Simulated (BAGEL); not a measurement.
**NClO (nitrosyl chloride) at HF/cc-pVTZ (density fitting with cc-pvqz-jkfit)**

What is the vertical ionisation energy of NClO (nitrosyl chloride) at HF/cc-pVTZ (density fitting with cc-pvqz-jkfit)? 

The results are computed with BAGEL 1.2.2.

7 further runs of the same task are left out: 3 that didn't finish, 4 set aside as unsound or not needed.

**What was measured.**

From NIST CCCBDB, for the gas: dipole moment 1.9 D.

How close the calculation comes is told below.

## (1) Starting point

NClO: 3 atoms, total charge 0, spin state singlet. SMILES: `O=NCl`. Geometry: relaxed at PBE0-D4/def2-TZVP.

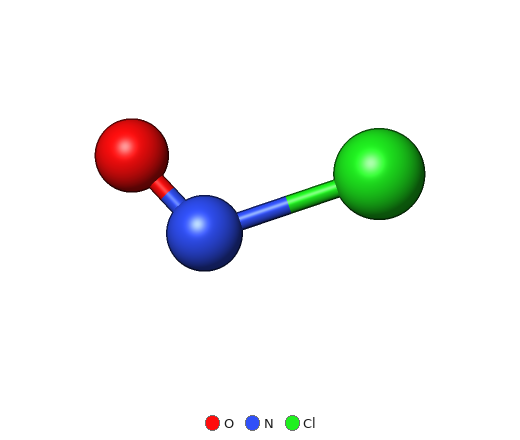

The structure, seen from a chosen angle (oxygen red, nitrogen blue, chlorine green).

## (2) A single-point energy at HF/cc-pVTZ (density fitting with cc-pvqz-jkfit)

job.json

```json
{ "bagel": [

{
  "title": "molecule",
  "basis": "cc-pvtz.json",
  "df_basis": "cc-pvqz-jkfit",
  "angstrom": true,
  "geometry": [
    { "atom": "O", "xyz": [    1.000080,   -0.338330,    0.513880 ] },
    { "atom": "N", "xyz": [    0.052050,   -0.599550,   -0.035840 ] },
    { "atom": "Cl", "xyz": [   -1.052130,    0.937900,   -0.478040 ] }
  ]
},
{
  "title": "hf"
},
{
  "title": "print",
  "file": "orbitals.molden",
  "orbitals": true
}

]}
```

The basis set cc-pVTZ is read from a file made from the Basis Set Exchange's data (not shown).

Started as:

```
$ BAGEL_NUM_THREADS=1 BAGEL job.json > job.out
```

Log:

```text
* using 1 threads per process

  ===============================================================
  ===============================================================

  *** Geometry ***

  { "atom" : "O", "xyz" : [      1.889877,     -0.639351,      0.971092 ] },
  { "atom" : "N", "xyz" : [      0.098360,     -1.132985,     -0.067728 ] },
  { "atom" : "Cl", "xyz" : [     -1.988238,      1.772374,     -0.903365 ] },

  Number of auxiliary basis functions:      360

  Since a DF basis is specified, we compute 2- and 3-index integrals:
    o Being stored without compression. Storage requirement is 0.025 GB

  Number of basis functions:       94
  Number of electrons      :       32

    * METHOD: MOLECULE                             0.13

  *** RHF ***

  === Nuclear Repulsion ===
    86.2494624624

      * DIIS with orbital gradients will be used.

  === RHF iteration (cc-pvtz.json) ===
      0       -588.67005186          0.01691045           0.04
      1       -588.70292473          0.01510201           0.04
      2       -588.76568091          0.00181781           0.04
      3       -588.76797648          0.00084947           0.04
      4       -588.76896610          0.00053301           0.04
      5       -588.76935965          0.00018846           0.04
      6       -588.76942873          0.00006149           0.04
      7       -588.76943274          0.00002703           0.04
      8       -588.76943311          0.00001747           0.04
      9       -588.76943322          0.00000683           0.04
     10       -588.76943325          0.00000359           0.04
     11       -588.76943326          0.00000122           0.04
     12       -588.76943326          0.00000035           0.04
     13       -588.76943326          0.00000014           0.04
     14       -588.76943326          0.00000007           0.04
     15       -588.76943326          0.00000004           0.04
     16       -588.76943326          0.00000001           0.04
     17       -588.76943326          0.00000001           0.04
    * SCF iteration converged.

    * Permanent dipole moment:
           (   -0.485272,     0.536261,    -0.209335) a.u.

    * METHOD: HF                                   0.75

    * METHOD: PRINT                                0.02

  ===============================================================
```

It took 1.1 s on 1 thread of Arm Neoverse V1, shared host.

## (3) The doublet cation, same level

calc.json

```json
{ "bagel" : [

{
  "title" : "molecule",
  "basis" : "cc-pvtz.json",
  "df_basis" : "cc-pvqz-jkfit",
  "angstrom" : "true",
  "geometry" : [
    { "atom" : "O", "xyz" : [    1.000080,   -0.338330,    0.513880 ] },
    { "atom" : "N", "xyz" : [    0.052050,   -0.599550,   -0.035840 ] },
    { "atom" : "Cl", "xyz" : [   -1.052130,    0.937900,   -0.478040 ] }
  ]
},
{ "title" : "uhf", "charge" : 1, "nopen" : 1 },
{ "title" : "print", "file" : "orbitals.molden", "orbitals" : "true" }

]}
```

The basis set cc-pVTZ is read from a file made from the Basis Set Exchange's data (not shown).

Started as:

```
$ BAGEL_NUM_THREADS=1 BAGEL calc.json > calc.out
```

Log:

```text
* using 1 threads per process

  ===============================================================
  ===============================================================

  *** Geometry ***

  { "atom" : "O", "xyz" : [      1.889877,     -0.639351,      0.971092 ] },
  { "atom" : "N", "xyz" : [      0.098360,     -1.132985,     -0.067728 ] },
  { "atom" : "Cl", "xyz" : [     -1.988238,      1.772374,     -0.903365 ] },

  Number of auxiliary basis functions:      360

  Since a DF basis is specified, we compute 2- and 3-index integrals:
    o Being stored without compression. Storage requirement is 0.025 GB

  Number of basis functions:       94
  Number of electrons      :       32

    * METHOD: MOLECULE                             0.14

  *** Open-shell HF ***

  === Nuclear Repulsion ===
    86.2494624624

      * DIIS with orbital gradients will be used.

  === UHF iteration (cc-pvtz.json) ===
      0       -588.21970123          0.04238323           0.08
      1       -588.27091813          0.04055826           0.08
      2       -588.27958198          0.04025319           0.08
      3       -588.39023819          0.00247780           0.07
      4       -588.39280360          0.00110919           0.07
      5       -588.39428331          0.00056397           0.07
      6       -588.39500584          0.00042924           0.08
      7       -588.39544755          0.00036410           0.07
      8       -588.39594951          0.00029717           0.07
      9       -588.39667105          0.00016358           0.07
     10       -588.39713301          0.00008335           0.07
     11       -588.39721380          0.00006443           0.07
     12       -588.39730615          0.00007504           0.07
     13       -588.39740588          0.00006945           0.07
     14       -588.39751521          0.00005848           0.07
     15       -588.39768879          0.00006174           0.07
[... 19 lines of this table left out ...]
     35       -588.39788509          0.00000019           0.08
     36       -588.39788509          0.00000012           0.08
     37       -588.39788509          0.00000009           0.08
     38       -588.39788509          0.00000008           0.08
     39       -588.39788509          0.00000005           0.08
     40       -588.39788509          0.00000001           0.08
     41       -588.39788509          0.00000001           0.07
     42       -588.39788509          0.00000001           0.07
    * SCF iteration converged.

    * S^2 (UHF) is 0.9846

    * Permanent dipole moment:
           (   -0.565155,     0.527596,    -0.254221) a.u.

    * METHOD: UHF                                  3.26

    * METHOD: PRINT                                0.02

  ===============================================================
```

Run time: 3.6 s. Hardware: 1 thread of Arm Neoverse V1, shared host.

## (4) Summary of results

At HF/cc-pVTZ (density fitting with cc-pvqz-jkfit):

| quantity | value |
| --- | --- |
| singlet NClO: total energy | -588.76943 Eh |
| singlet NClO: dipole moment | 1.91 D |
| singlet NClO: HOMO energy | -11.65 eV |
| singlet NClO: LUMO energy | 1.28 eV |
| singlet NClO: HOMO–LUMO gap | 12.93 eV |
| doublet cation: total energy | -588.39789 Eh |
| doublet cation: ⟨S²⟩ | 0.985 |
| vertical ionisation energy (to the doublet cation) | 10.110 eV |

**Reading.** The vertical ionisation energy comes to 10.11 eV (233 kcal/mol). The negative HOMO energy of the first species, 11.65 eV, lies 1.54 eV above that difference. At HF/cc-pVTZ: Experiment gives 1.90 D for the dipole moment (NIST CCCBDB), so the computed value is 0.01 D (0.7 %) too high. ⟨S²⟩ (doublet cation) is 0.98 where a pure doublet has 0.75: the reference is spin-contaminated.
